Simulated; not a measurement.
# Which band structure is which?

MoSe₂ and WSe₂ in single layers of one structure, both computed with r²SCAN. They differ in one element alone, Mo and W, which stand in one column of the periodic table. Each panel has its zero at its own valence-band top.

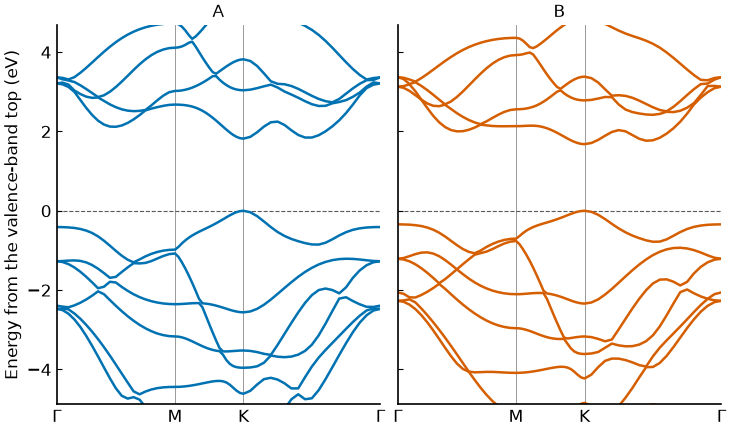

**Which panel shows which compound? The gap rises down the column in these runs.**

A is WSe₂ and B is MoSe₂.

| compound | a (Å) | gap on the path (eV) | kind | valence top | conduction bottom |
| --- | --- | --- | --- | --- | --- |
| MoSe₂ | 3.27 | 1.68 | direct | K | K |
| WSe₂ | 3.27 | 1.82 | direct | K | K |

Both gaps are direct on this path. Spin–orbit coupling is left out, which matters most for the heaviest of them.

Run times and hardware (SCF, optical response and bands, r2SCAN, 3 atoms, k-mesh 9×9×1, cutoff 500 eV, dense mesh 21×21×1), on shared hosts:

| formula | hardware | wall time |
| --- | --- | --- |
| MoSe2 | 4 threads of Arm Neoverse V2 | 74 s |
| WSe2 | 4 threads of AMD EPYC (Zen 3) | 2.3 min |
